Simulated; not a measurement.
# LaN: zone-centre modes as displacements

LaN, tetragonal, space group P4/nmm (No. 129); a = 4.359 Å and c = 3.550 Å. Drawn are two of the zone-centre modes. The arrows give direction and relative size of each atom's displacement. Modes computed with LDA by linear response (a plane-wave cutoff of 420 eV and 6 × 6 × 8 k-points).

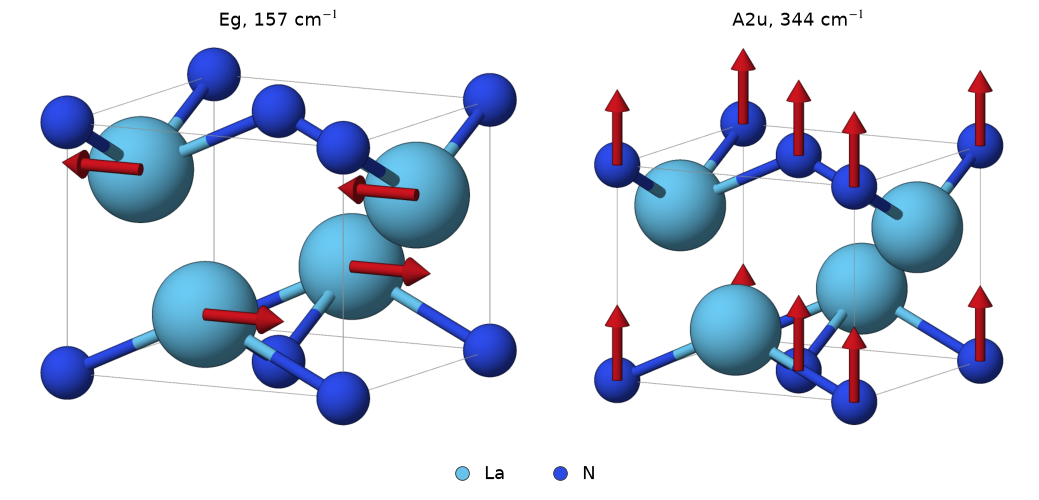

- The Eg mode at 157 cm⁻¹ is twofold, so the motion can also point elsewhere; in it La has 100 % of the kinetic energy. It absorbs no infrared light.
- The A2u mode at 344 cm⁻¹: N has 91 % of the kinetic energy. It absorbs infrared light.
- For polar vibrations these are the transverse frequencies; the longitudinal partner, which the crystal's own electric field lifts, lies higher.

This is not the usual form of LaN, which has the space group Fm3̄m.

Cost of the run (DFPT phonons, LDA, LaN, 4 atoms, k-mesh 6×6×8, cutoff 420 eV): 47 s of wall time on 4 threads of Arm Neoverse V2, shared host.
